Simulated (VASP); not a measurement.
# Electron bands of CdSe, by element

CdSe, cubic, space group F4̄3m (No. 216), a = 6.050 Å. Calculated in VASP with the LDA functional (a plane-wave cutoff of 350 eV and 8 × 8 × 8 k-points). The size of the dots shows how much of each state lies on each element, as shares of the weight projected on atoms.

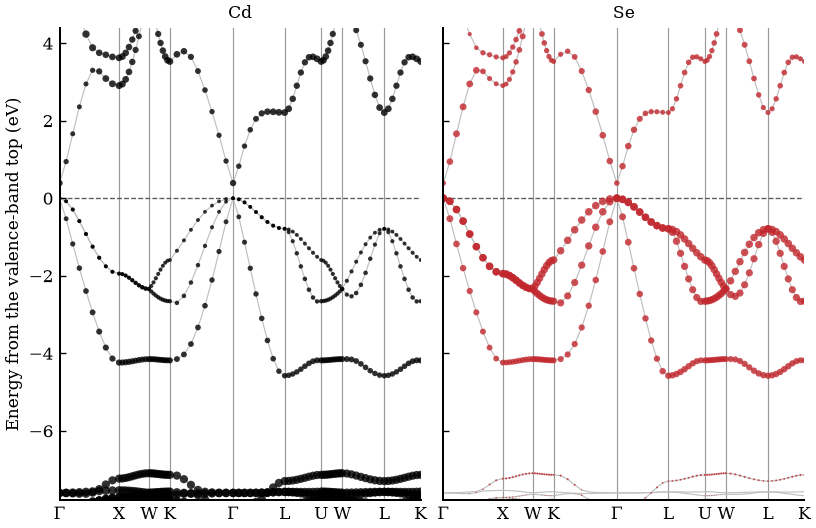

At the valence-band top, at Γ, 81 % of the weight lies on Se and 19 % on Cd. At the conduction-band bottom, at Γ, 57 % of the weight lies on Cd and 43 % on Se. Both band edges lie at Γ on this path. The smallest gap on the path, 0.39 eV, is a vertical one to within 0.01 eV. Gaps from LDA tend to fall short of measured ones, often by a third or more. Spin–orbit coupling isn't included.

Measured cost: 12 s on 4 MPI ranks of Intel Xeon Platinum 8259CL at 2.50GHz (Skylake/Cascade Lake), shared host (VASP, SCF and bands, LDA, CdSe, 2 atoms, k-mesh 8×8×8, cutoff 350 eV).
